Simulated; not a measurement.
**Preparing HfO2 (P2_1/c) as a host crystal**

Aim: the runs on the perfect crystal HfO2 (P2_1/c) that a defect calculation needs first.

Method: plane-wave PAW DFT, r2SCAN; relaxation of the host's cell and atoms; PAW set soft_1, in the first sound run; inputs show where later runs differ.

**1. The starting structure**

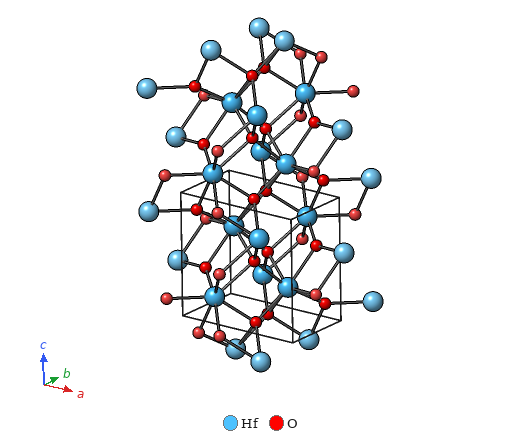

The cell as given, slightly off an axis (hafnium blue, oxygen red). 1×1×2 cells are drawn. Some periodic images of atoms are drawn too.

**2. Host cell relaxation**

Cell and atoms are relaxed together, until forces and stress fall under their thresholds.

cell/input.yaml

```yaml
crystal:
  lattice:
    - [5.094175, 0.0, 0.0]
    - [0.0, 5.1506447, 0.0]
    - [-0.876169, 0.0, 5.2029535]
  atoms:
    - { symbol: Hf, position: [0.27613578, 0.45806468, 0.70790733] }
    - { symbol: Hf, position: [0.72386422, 0.95806468, 0.79209267] }
    - { symbol: Hf, position: [0.72386422, 0.54193532, 0.29209267] }
    - { symbol: Hf, position: [0.27613578, 0.04193532, 0.20790733] }
    - { symbol: O, position: [0.44799782, 0.74252595, 0.97857799] }
    - { symbol: O, position: [0.55200218, 0.24252595, 0.52142201] }
    - { symbol: O, position: [0.55200218, 0.25747405, 0.02142201] }
    - { symbol: O, position: [0.44799782, 0.75747405, 0.47857799] }
    - { symbol: O, position: [0.06836078, 0.33075888, 0.34625278] }
    - { symbol: O, position: [0.93163922, 0.83075888, 0.15374722] }
    - { symbol: O, position: [0.93163922, 0.66924112, 0.65374722] }
    - { symbol: O, position: [0.06836078, 0.16924112, 0.84625278] }
basis:
  ecutwfc: 500
  xc_grid: 2
hamiltonian:
  xc: r2scan
  pseudopotentials: { kind: paw, paw: { folder: soft_1 } }
kpoints:
  mp_grid: { grid: [6, 6, 6] }
scf:
  occupations: { method: fixed }
  max_iter: 100
relax:
  f_tol: 0.005
  max_steps: 60
  cell: {}
output:
  forces: true
  stress: true
checkpoint:
  write: "../cell.run"
  compress: false
  write_wavefunctions: false
  write_every: 100000
```

Started as:

```sh
$ dft run input.yaml --threads 32 --pin off --max-ram 56524MiB --backend cuda --events-out ev --progress --plain --runs-dir out --max-vram 78GiB
```

Numbers of over 12 decimals in the logs are rounded to 6 here.

The log of the run:

```text
Engine: dft, aarch64-unknown-linux-gnu
[...]
Pseudopotential: Hf, paw, valence charge 26, recommended cutoff 500 eV (meta_gga), soft_1/Hf.paw
Pseudopotential: O, paw, valence charge 6, recommended cutoff 500 eV (meta_gga), soft_1/O.paw
Functional definition: r2SCAN
[...]
Crystal: 12 atoms, lattice volume = 136.517 Å³
Basis set: ecut = 500 eV, 3489 PW (Γ), exchange–correlation on 80×80×80 points (8 copies of the dense FFT grid, shifted against one another)
Bands: 92, of which v1, the nominal top of the filled ones, is band 76 counted from 1 (75 counted from 0)
[...]
Space group: P21/c (ITA 14), of the structure as read, at distance tolerance 5.1e-5 Å
k-points: 80 of 216
[...]
relax step   1: F+E_penalty+E_count = -67508.61004110 eV  Δ(F+E_penalty+E_count) = +0.000e0 eV  max|allowed force component| = 8.328e-2 eV/Å  Δτ_max = 0.0000 Å  P = +3.856 GPa  Ω = 136.517 Å³  (11 SCF [...]
[...]
Crystal: 12 atoms, lattice volume = 138.987 Å³
Basis set: ecut = 500 eV, 3559 PW (Γ), exchange–correlation on 80×80×80 points (8 copies of the dense FFT grid, shifted against one another)
[...]
SCF iter   2: F=—  HF=-67508.632795 eV  |F-HF|=—  |Δ(HF+E_count)|=   3.07e-2  Δρ=1.44e-3  dr2=3.28e-3  dr2_τ=1.05e-4  ethr=5.69e-6  ⟨swp⟩=2.9  Hψ=12931  notcnv=0  defer=1120
[...]
SCF iter   7: F=-67508.631642 eV  HF=-67508.631642 eV  |F-HF|=3.00e-7  |Δ(HF+E_count)|=   8.98e-7  Δρ=2.46e-5  dr2=7.84e-7  dr2_τ=1.10e-7  ethr=7.89e-10  ⟨swp⟩=4.0  Hψ=29455  notcnv=0
SCF 2 converged in 7 iterations: F = -67508.631642 eV  dr2 = 7.84e-7
[...]
relax step   7: F+E_penalty+E_count = -67508.63475212 eV  Δ(F+E_penalty+E_count) = -1.167e-3 eV  max|allowed force component| = 1.858e-3 eV/Å  Δτ_max = 0.0000 Å  P = -0.010 GPa  Ω = 138.457 Å³  stress [...]
[...]
--- Relaxed structure (6 steps of the walk, 6 accepted, 1 SCFs on fresh bases) ---
[...]
```

Elapsed: 7.5 s, on 1 × NVIDIA GB200 with 32 threads of Arm Neoverse V2, shared host; peak memory 1.1 GiB; 33 s of CPU time.

Step by step:

```csv
step,energy less that of the first step (eV),largest force component (eV/Å),pressure (GPa),volume (Å³)
1,0.0000,0.0833,3.86,136.52
2,-0.0216,0.0283,-0.76,138.99
3,-0.0230,0.0221,-0.06,138.56
4,-0.0232,0.0074,0.05,138.51
5,-0.0234,0.0062,0.03,138.50
6,-0.0235,0.0018,0.00,138.46
7,-0.0247,0.0019,-0.01,138.46
```

The log counts 1 steps on a newly chosen plane-wave basis, not all of them marked here; energy and pressure can jump at such steps.

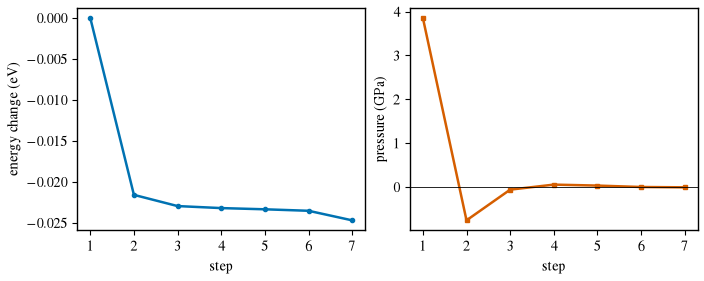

Energy and pressure along the relaxation.

```csv
cell as run,before,after,change
a (Å),5.094,5.115,+0.4 %
b (Å),5.151,5.181,+0.6 %
c (Å),5.276,5.297,+0.4 %
β (°),99.56,99.46,-0.1 %
volume (Å³/atom),11.38,11.54,+1.4 %
```

The atoms that moved most (Å, as changes of fractional coordinates times the final cell):

```
atom      dx      dy      dz  length
 O11  -0.010  -0.014   0.010   0.020
  O9   0.010   0.014  -0.010   0.020
 O12   0.010  -0.014  -0.010   0.020
 O10  -0.010   0.014   0.010   0.020
```

This step gave:

| Property | Result |
| --- | --- |
| pressure | -0.01023 GPa |

The relaxation ends with a largest force component of 0.0019 eV/Å and a pressure of -0.01 GPa.

**3. Dielectric tensors of the host**

The response to a uniform electric field gives the electronic dielectric tensor.

This step: plane-wave PAW DFPT, PBEsol; dielectric tensors, Born charges and zone-centre modes of the host; PAW set soft_1.

eps/input.yaml

```yaml
crystal:
  lattice:
    - [5.1147252449, 0.0, 0.0043909604]
    - [0.0, 5.1813143374, 0.0]
    - [-0.8752188019, 0.0, 5.2238375711]
  atoms:
    - { symbol: Hf, position: [0.2761773384, 0.4581728403, 0.7082614185] }
    - { symbol: Hf, position: [0.7238226616, 0.9581728403, 0.7917385815] }
    - { symbol: Hf, position: [0.7238226616, 0.5418271597, 0.2917385815] }
    - { symbol: Hf, position: [0.2761773384, 0.0418271597, 0.2082614185] }
    - { symbol: O, position: [0.4479969725, 0.7423715742, 0.9784219222] }
    - { symbol: O, position: [0.5520030275, 0.2423715742, 0.5215780778] }
    - { symbol: O, position: [0.5520030275, 0.2576284258, 0.0215780778] }
    - { symbol: O, position: [0.4479969725, 0.7576284258, 0.4784219222] }
    - { symbol: O, position: [0.0699426689, 0.3334753591, 0.3442632163] }
    - { symbol: O, position: [0.9300573311, 0.8334753591, 0.1557367837] }
    - { symbol: O, position: [0.9300573311, 0.6665246409, 0.6557367837] }
    - { symbol: O, position: [0.0699426689, 0.1665246409, 0.8442632163] }
basis:
  ecutwfc: 420
hamiltonian:
  xc: pbesol
  pseudopotentials: { kind: paw, paw: { folder: soft_1 }, xc_functional: pbe }
kpoints:
  mp_grid: { grid: [5, 5, 5] }
scf:
  occupations: { method: fixed }
  max_iter: 100
phonons:
  method: dfpt
  dielectric: true
  rigid_motions: translations
```

The log of the run:

```text
[...]
Crystal: 12 atoms, lattice volume = 138.457 Å³
Basis set: ecut = 420 eV, 2703 PW (Γ), exchange–correlation on 72×72×72 points (8 copies of the dense FFT grid, shifted against one another)
Bands: 92, of which v1, the nominal top of the filled ones, is band 76 counted from 1 (75 counted from 0)
[...]
k-points: 63 of 125 (irreducible under 1 space group operation, time reversal used)
[...]
SCF iter   1: F=—  HF=-66907.247310 eV  |F-HF|=—  |Δ(HF+E_count)|=         —  Δρ=9.31e-2  dr2=9.73e0  ethr=3.10e-3  ⟨swp⟩=4.0  Hψ=16602  notcnv=0  defer=739
[...]
SCF iter   2: F=—  HF=-66905.007605 eV  |F-HF|=—  |Δ(HF+E_count)|=    2.24e0  Δρ=4.13e-2  dr2=2.20e0  ethr=3.10e-3  ⟨swp⟩=2.0  Hψ=11534  notcnv=0  defer=739
[...]
SCF iter  14: F=-66904.251193 eV  HF=-66904.251193 eV  |F-HF|=1.46e-11  |Δ(HF+E_count)|=  2.91e-11  Δρ=1.45e-7  dr2=2.06e-11  ethr=1.00e-12  ⟨swp⟩=14.7  Hψ=42076  notcnv=0
SCF 1 converged in 14 iterations: F = -66904.251193 eV  dr2 = 2.06e-11
[...]
SCF 1 converged in 5 iterations: F = -66903.964366 eV  dr2 = 8.75e-8
[...]
SCF converged after 14 iterations
[...]
```

Run time: 24 s. Hardware: 1 × NVIDIA GB200 with 32 threads; peak memory 4.3 GiB.

In the SCF lines HF is the Harris–Foulkes energy and dr2 the Hartree energy of the density residual, in eV; the loop may stop once dr2 is under the threshold and the program's other checks hold. Hψ counts applications of the Hamiltonian.

Electronic dielectric tensor:

```
5.04 0.00 0.14
0.00 5.06 0.00
0.14 0.00 4.74
```

Static dielectric tensor:

```
21.35  0.00  1.58
 0.00 19.46  0.00
 1.58  0.00 15.71
```

The principal values of the electronic dielectric tensor are 4.68, 5.06 and 5.09. The principal values of the static dielectric tensor are 15.30, 19.46 and 21.76.

**4. Primitive cell on a dense mesh**

A dense mesh gives the host's converged energy, against which the supercell's sampling is tested.

This step: plane-wave PAW DFT, r2SCAN; single point of the host's primitive cell on a dense mesh; PAW set soft_1.

dense/input.yaml, as its differences from eps/input.yaml of step 3:

```diff
@@ -19,14 +19,11 @@
 basis:
-  ecutwfc: 420
+  ecutwfc: 500
+  xc_grid: 2
 hamiltonian:
-  xc: pbesol
-  pseudopotentials: { kind: paw, paw: { folder: soft_1 }, xc_functional: pbe }
+  xc: r2scan
+  pseudopotentials: { kind: paw, paw: { folder: soft_1 } }
 kpoints:
-  mp_grid: { grid: [5, 5, 5] }
+  mp_grid: { grid: [6, 6, 6] }
 scf:
-  occupations: { method: fixed }
-  max_iter: 100
-phonons:
-  method: dfpt
-  dielectric: true
-  rigid_motions: translations
+  occupations: { method: fermi_dirac, width: 0.01 }
+  max_iter: 80
```

The log of the run:

```text
[...]
Crystal: 12 atoms, lattice volume = 138.457 Å³
Basis set: ecut = 500 eV, 3535 PW (Γ), exchange–correlation on 80×80×80 points (8 copies of the dense FFT grid, shifted against one another)
Bands: 88, of which v1, the nominal top of the filled ones, is band 76 counted from 1 (75 counted from 0)
[...]
k-points: 80 of 216
[...]
SCF iter   2: F=—  HF=-67508.857997 eV  |F-HF|=—  |Δ(HF+E_count)|=   9.43e-1  Δρ=4.47e-2  dr2=2.39e0  dr2_τ=1.63e-1  ethr=3.10e-3  ⟨swp⟩=2.3  Hψ=14787  notcnv=0  defer=482
[...]
SCF iter  10: F=—  HF=-67508.634752 eV  |F-HF|=—  |Δ(HF+E_count)|=   2.31e-7  Δρ=1.08e-5  dr2=1.44e-7  dr2_τ=1.77e-8  ethr=3.95e-9  ⟨swp⟩=2.0  Hψ=11530  notcnv=0  defer=482
SCF iter  11: F=-67508.634752 eV  HF=-67508.634752 eV  |F-HF|=1.09e-9  |Δ(HF+E_count)|=   7.72e-8  Δρ=2.44e-6  dr2=7.72e-9  dr2_τ=2.63e-10  ethr=9.11e-11  ⟨swp⟩=3.0  Hψ=14066  notcnv=0
SCF 1 converged in 11 iterations: F = -67508.634752 eV  dr2 = 7.72e-9
[...]
SCF converged after 11 iterations
Free energy (F): -67508.634752 eV
[...]
Fermi energy:    14.892710 eV
[...]
```

It took 3 s on 1 × NVIDIA GB200 with 32 threads; peak memory 0.98 GiB.

**5. Self-consistent run**

This step: plane-wave PAW DFT, r2SCAN; single point of the defect-free supercell, a test of its k-points; PAW set soft_1.

System of this step: HfO2 (P2_1/c). The cell holds 96 atoms: 32 Hf and 64 O. Cell: a = 10.229 Å, b = 10.363 Å, c = 10.593 Å, α = 90.0°, β = 99.5°, γ = 90.0°.

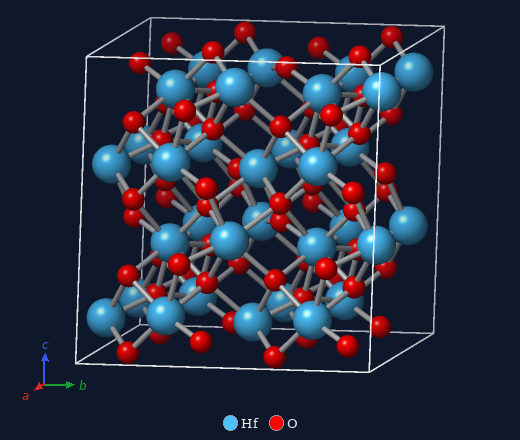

The cell of this step (hafnium blue, oxygen red).

pristine.sampling/input.yaml

```yaml
crystal:
  lattice:
    - [10.2294504898, 0.0, 0.0087819208]
    - [0.0, 10.3626286749, 0.0]
    - [-1.7504376039, 0.0, 10.4476751421]
  atoms:
    - { symbol: Hf, position: [0.1380886692, 0.2290864202, 0.3541307092] }
    - { symbol: Hf, position: [0.3619113308, 0.4790864202, 0.3958692908] }
    - { symbol: Hf, position: [0.3619113308, 0.2709135798, 0.1458692908] }
    - { symbol: Hf, position: [0.1380886692, 0.0209135798, 0.1041307092] }
    - { symbol: O, position: [0.2239984862, 0.3711857871, 0.4892109611] }
    - { symbol: O, position: [0.2760015138, 0.1211857871, 0.2607890389] }
    - { symbol: O, position: [0.2760015138, 0.1288142129, 0.0107890389] }
    - { symbol: O, position: [0.2239984862, 0.3788142129, 0.2392109611] }
    - { symbol: O, position: [0.0349713344, 0.1667376796, 0.1721316082] }
    - { symbol: O, position: [0.4650286656, 0.4167376796, 0.0778683918] }
    - { symbol: O, position: [0.4650286656, 0.3332623204, 0.3278683918] }
    - { symbol: O, position: [0.0349713344, 0.0832623204, 0.4221316082] }
    - { symbol: Hf, position: [0.1380886692, 0.2290864202, 0.8541307092] }
    - { symbol: Hf, position: [0.3619113308, 0.4790864202, 0.8958692908] }
    - { symbol: Hf, position: [0.3619113308, 0.2709135798, 0.6458692908] }
    - { symbol: Hf, position: [0.1380886692, 0.0209135798, 0.6041307092] }
    - { symbol: O, position: [0.2239984862, 0.3711857871, 0.9892109611] }
    - { symbol: O, position: [0.2760015138, 0.1211857871, 0.7607890389] }
    - { symbol: O, position: [0.2760015138, 0.1288142129, 0.5107890389] }
    - { symbol: O, position: [0.2239984862, 0.3788142129, 0.7392109611] }
    - { symbol: O, position: [0.0349713344, 0.1667376796, 0.6721316081] }
    - { symbol: O, position: [0.4650286656, 0.4167376796, 0.5778683919] }
    - { symbol: O, position: [0.4650286656, 0.3332623204, 0.8278683919] }
    - { symbol: O, position: [0.0349713344, 0.0832623204, 0.9221316082] }
    - { symbol: Hf, position: [0.1380886692, 0.7290864202, 0.3541307092] }
    - { symbol: Hf, position: [0.3619113308, 0.9790864202, 0.3958692908] }
    - { symbol: Hf, position: [0.3619113308, 0.7709135798, 0.1458692908] }
    - { symbol: Hf, position: [0.1380886692, 0.5209135798, 0.1041307092] }
    - { symbol: O, position: [0.2239984862, 0.8711857871, 0.4892109611] }
    - { symbol: O, position: [0.2760015138, 0.6211857871, 0.2607890389] }
[... 60 atom lines left out ...]
    - { symbol: O, position: [0.7760015138, 0.6288142129, 0.5107890389] }
    - { symbol: O, position: [0.7239984862, 0.8788142129, 0.7392109611] }
    - { symbol: O, position: [0.5349713344, 0.6667376796, 0.6721316081] }
    - { symbol: O, position: [0.9650286656, 0.9167376796, 0.5778683919] }
    - { symbol: O, position: [0.9650286656, 0.8332623204, 0.8278683919] }
    - { symbol: O, position: [0.5349713344, 0.5832623204, 0.9221316082] }
basis:
  ecutwfc: 500
  xc_grid: 2
hamiltonian:
  xc: r2scan
  pseudopotentials: { kind: paw, paw: { folder: soft_1 } }
kpoints:
  mp_grid: { grid: [1, 1, 1], shift: [0.25, 0.25, 0.25] }
scf:
  occupations: { method: fermi_dirac, width: 0.01 }
  max_iter: 80
```

The log of the run:

```text
[...]
Crystal: 96 atoms, lattice volume = 1107.655 Å³
Basis set: ecut = 500 eV, 28081 PW (Γ), exchange–correlation on 150×160×160 points (8 copies of the dense FFT grid, shifted against one another)
Bands: 704, of which v1, the nominal top of the filled ones, is band 608 counted from 1 (607 counted from 0)
[...]
k-points: 1
[...]
SCF iter   2: F=—  HF=-540070.864401 eV  |F-HF|=—  |Δ(HF+E_count)|=    7.55e0  Δρ=4.47e-2  dr2=1.91e1  dr2_τ=1.31e0  ethr=3.10e-3  ⟨swp⟩=3.0  Hψ=1431  notcnv=0  defer=88
[...]
SCF iter  10: F=—  HF=-540069.086994 eV  |F-HF|=—  |Δ(HF+E_count)|=   2.42e-6  Δρ=1.16e-5  dr2=1.26e-6  dr2_τ=1.90e-7  ethr=3.87e-9  ⟨swp⟩=2.0  Hψ=1222  notcnv=0  defer=88
SCF iter  11: F=-540069.086995 eV  HF=-540069.086995 eV  |F-HF|=3.78e-7  |Δ(HF+E_count)|=   6.38e-7  Δρ=4.08e-6  dr2=1.41e-7  dr2_τ=2.02e-8  ethr=8.22e-11  ⟨swp⟩=3.0  Hψ=1732  notcnv=0
SCF 1 converged in 11 iterations: F = -540069.086995 eV  dr2 = 1.41e-7
[...]
SCF converged after 11 iterations
Free energy (F): -540069.086995 eV
[...]
Fermi energy:    14.934947 eV
[...]
```

Wall time 1.9 s (1 × NVIDIA GB200 with 32 threads); peak memory 1.5 GiB.

Numbers from this step:

- energy over dense mesh: -9.35e-5 eV/atom

**6. Defect free supercell relaxed from its symmetric sites**

This cell, the one that will hold the defects, is built from the relaxed host. Its coarser k-points can move the atoms a little, so it is relaxed from the symmetric sites, as the reference for the test of stability.

This step: plane-wave PAW DFT, r2SCAN; relaxation of the defect-free supercell from its symmetric sites; PAW set soft_1.

pristine.symmetric/input.yaml, as its differences from pristine.sampling/input.yaml of step 5:

```diff
@@ -54 +54,12 @@
   max_iter: 80
+output:
+  forces: true
+relax:
+  f_tol: 0.01
+  max_steps: 60
+  escape_saddle: false
+checkpoint:
+  write: "../pristine.symmetric.run"
+  compress: false
+  write_wavefunctions: false
+  write_every: 100000
```

The log of the run:

```text
[...]
Crystal: 96 atoms, lattice volume = 1107.655 Å³
Basis set: ecut = 500 eV, 28081 PW (Γ), exchange–correlation on 150×160×160 points (8 copies of the dense FFT grid, shifted against one another)
Bands: 730, of which v1, the nominal top of the filled ones, is band 608 counted from 1 (607 counted from 0)
[...]
k-points: 1
[...]
SCF 1 converged in 10 iterations: F = -540069.086994 eV  dr2 = 1.15e-6
[...]
relax step   1: F+E_penalty+E_count = -540069.08699442 eV  Δ(F+E_penalty+E_count) = +0.000e0 eV  max|allowed force component| = 5.399e-3 eV/Å  Δτ_max = 0.0000 Å  (10 SCF iters, dr2 threshold 2.50e-6 e [...]
[...]
SCF iter   1: F=—  HF=-540069.086994 eV  |F-HF|=—  |Δ(HF+E_count)|=         —  Δρ=1.11e-5  dr2=1.16e-6  dr2_τ=1.88e-7  ethr=9.54e-11  ⟨swp⟩=1.0  Hψ=1652  notcnv=0  defer=89
automatic band count: iteration 1 solves 705 bands in place of 730: the levels show a gap, and the empty bands left out lie too high to hold charge; the band table lists the bands solved (type scf.n_e [...]
[...]
SCF 2 converged in 4 iterations: F = -540069.086995 eV  dr2 = 1.49e-8
relax step   2: F+E_penalty+E_count = -540069.08699476 eV  Δ(F+E_penalty+E_count) = -3.418e-7 eV  max|allowed force component| = 5.368e-3 eV/Å  Δτ_max = 0.0000 Å  (4 SCF iters, accepted)
[...]
SCF 3 converged in 2 iterations: F = -540069.086995 eV  dr2 = 8.28e-9
SCF converged after 2 iterations
[...]
```

It took 3.2 s on 1 × NVIDIA GB200 with 32 threads; peak memory 1.4 GiB.

Hardly anything moved in the relaxation; the energy changed by under 0.2 meV an atom.

**7. Defect free supercell relaxed from displaced atoms**

This step: plane-wave PAW DFT, r2SCAN; relaxation of the defect-free supercell from random displacements, a test of the host's stability; PAW set soft_1.

pristine.rattled/input.yaml, as its differences from pristine.symmetric/input.yaml of step 6:

```diff
@@ -58,6 +58,6 @@
   f_tol: 0.01
-  max_steps: 60
-  escape_saddle: false
+  max_steps: 120
+  random_displacement: { amplitude: 0.08, seed: 6013 }
 checkpoint:
-  write: "../pristine.symmetric.run"
+  write: "../pristine.rattled.run"
   compress: false
```

The log of the run:

```text
[...]
Crystal: 96 atoms, lattice volume = 1107.655 Å³
Basis set: ecut = 500 eV, 28081 PW (Γ), exchange–correlation on 150×160×160 points (8 copies of the dense FFT grid, shifted against one another)
Bands: 730, of which v1, the nominal top of the filled ones, is band 608 counted from 1 (607 counted from 0)
[...]
k-points: 1
[...]
SCF 1 converged in 11 iterations: F = -540063.146869 eV  dr2 = 9.59e-7
[...]
relax step   1: F+E_penalty+E_count = -540063.14686855 eV  Δ(F+E_penalty+E_count) = +0.000e0 eV  max|allowed force component| = 3.122e0 eV/Å  Δτ_max = 0.0000 Å  (11 SCF iters, dr2 threshold 2.50e-6 eV [...]
[...]
SCF 2 converged in 8 iterations: F = -540066.999346 eV  dr2 = 2.16e-5
[...]
relax step   5: F+E_penalty+E_count = -540069.08700578 eV  Δ(F+E_penalty+E_count) = -6.380e-8 eV  max|allowed force component| = 5.421e-3 eV/Å  Δτ_max = 0.0000 Å  (2 SCF iters, accepted)
[...]
SCF 6 converged in 2 iterations: F = -540069.087006 eV  dr2 = 2.77e-8
SCF converged after 2 iterations
[...]
```

Wall time 6.3 s (1 × NVIDIA GB200 with 32 threads); peak memory 1.4 GiB; 18 s of CPU time.

Relaxation path:

```
step  energy less that of the first step (eV)  largest force component (eV/Å)
   1                                   0.0000                          3.1224
   2                                  -3.8525                          1.9938
   3                                  -5.9334                          0.0829
   4                                  -5.9401                          0.0054
   5                                  -5.9401                          0.0054
```

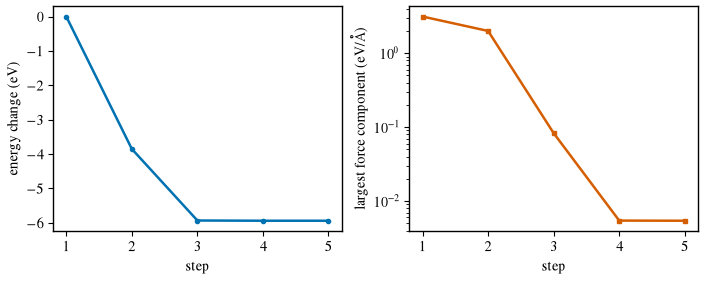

Energy and largest force along the relaxation.

The relaxation ends 62 meV an atom lower than the displaced start, with a largest force component of 0.0054 eV/Å.

**8. What came out**

```json
{
  "primitive cell vectors, lengths": "5.115, 5.181, 5.297 Å",
  "electronic dielectric constant": "principal values (4.68, 5.06, 5.09)",
  "static dielectric constant": "principal values (15.30, 19.46, 21.76)",
  "gap on the k-mesh of the response run (PBEsol)": "4.04 eV",
  "supercell relaxed in its symmetry less the displaced and relaxed one": "0.000 eV",
  "energy an atom at one point at (¼, ¼, ¼) less that on the dense mesh": "0.000 eV"
}
```

What this shows: Step 7: The energy fell by 5.940 eV from the randomly displaced start; the atoms end within 0.005 Å of the sites as typed, once the mean shift is taken out. The displaced cell ends within 0.01 eV of the symmetric one relaxed in its symmetry, so no lower structure shows in this supercell. The k-mesh can miss the band edges, so this gap is an upper bound at this level. All at zero temperature.

[Logs are printed without paths, hosts, clocks, repeated set-up lines and the standing remarks that a program may print on its own settings, such as how far it seeks lower states.]

[Hosts, paths, dates, database ids (printed as entryN), source tags and the programs' standing remarks are cut or masked in the printed files.]

[Runs of the host that timed out are not shown.]

[For some hosts the program warned that the k-mesh of the response run may be too coarse for force constants and the static dielectric constant; such warnings are not always shown.]
